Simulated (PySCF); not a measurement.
# HBS (hydrogen boron sulfide) at M06-L/def2-TZVPPD

What is the energy change on altering one bond length of HBS (hydrogen boron sulfide) at M06-L/def2-TZVPPD? 

The calculation is run with PySCF 2.14.0.

1 further run of the same task is left out (set aside as unsound or not needed).

**Experimental background.**

From NIST CCCBDB, for the gas: dipole moment 1.3 D.

How close the calculation comes is told below.

## Step 1: The structure to begin with

HBS has 3 atoms, charge 0, and is taken as a singlet. SMILES: `B=S`. Geometry: relaxed at PBE0-D4/def2-TZVP.

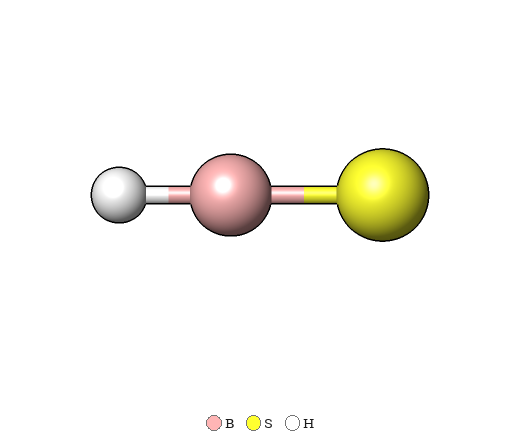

The structure, seen from a chosen angle (boron pink, sulfur yellow, hydrogen white).

## Step 2: The energy at M06-L/def2-TZVPPD

File input.py:

```python
from pyscf import gto, dft

mol = gto.Mole()
mol.atom = '''
B     -0.073057    -0.027514     0.254641
S      0.754322     0.278999    -2.632937
H     -0.681265    -0.251485     2.378277
'''
mol.basis = 'def2-tzvppd'
mol.spin = 0
mol.unit = 'bohr'
mol.verbose = 3
mol.max_memory = 1860
mol.build()

myscf = dft.RKS(mol, xc='m06-l')
myscf.grids.level = 5
myscf.conv_tol = 1e-10
myscf.kernel()
if not myscf.converged:
    myscf = myscf.newton().run(myscf.mo_coeff, myscf.mo_occ)

etot = myscf.e_tot
print('Final energy', etot)
```

The run is started by

```console
$ OMP_NUM_THREADS=1 python input.py
```

Log:

```text
converged SCF energy = -423.665903485895
Final energy -423.6659034858954
```

Run time: 11 s. Hardware: 1 thread of Intel Xeon Platinum 8488C (Sapphire Rapids), shared host; peak memory 0.56 GiB.

## Step 3: The distorted shape

File job.py:

```python
from pyscf import gto, dft

mol = gto.M(
    atom='''
B      0.018175     0.006081    -0.063911
S      0.845554     0.312595    -2.951488
H     -0.681265    -0.251485     2.378277
''',
    basis='def2-tzvppd',
    spin=0,
    unit='bohr',
    verbose=3,
    max_memory=1860,
)

ks = dft.RKS(mol)
ks.xc = 'm06-l'
ks.conv_tol = 1e-10
ks.grids.level = 5
ks.kernel()
if not ks.converged:
    ks = ks.newton().run(ks.mo_coeff, ks.mo_occ)

etot = ks.e_tot
print(f'total energy: {etot:.8f} hartree')
```

The run is started by

```console
$ OMP_NUM_THREADS=1 python job.py
```

Log:

```text
converged SCF energy = -423.653108720835
total energy: -423.65310872 hartree
```

Run time: 11 s. Hardware: 1 thread of Intel Xeon Platinum 8488C (Sapphire Rapids), shared host; peak memory 0.55 GiB.

## Step 4: Summary of results

Level: M06-L/def2-TZVPPD.

| quantity | value |
| --- | --- |
| first shape: total energy | -423.66590 Eh |
| first shape: dipole moment | 1.22 D |
| first shape: HOMO energy | -7.62 eV |
| first shape: LUMO energy | -1.84 eV |
| first shape: HOMO–LUMO gap | 5.78 eV |
| distorted shape: total energy | -423.65311 Eh |
| distorted shape: dipole moment | 1.11 D |
| distorted shape: HOMO energy | -7.67 eV |
| distorted shape: LUMO energy | -1.87 eV |
| distorted shape: HOMO–LUMO gap | 5.80 eV |
| energy change with the B1–H3 bond stretched from 1.175 to 1.351 Å | 0.348 eV |

**Reading.** With the B1–H3 bond stretched from 1.175 to 1.351 Å the energy rises by 0.35 eV (8.0 kcal/mol). The first shape isn't relaxed at this level, so the change isn't measured from a minimum. Experiment gives 1.30 D for the dipole moment (NIST CCCBDB), so the computed value is 0.08 D (6 %) too low. Mulliken charges (distorted shape) run from -0.62 on S2 to +0.49 on B1; in a basis this large or diffuse they mean little.
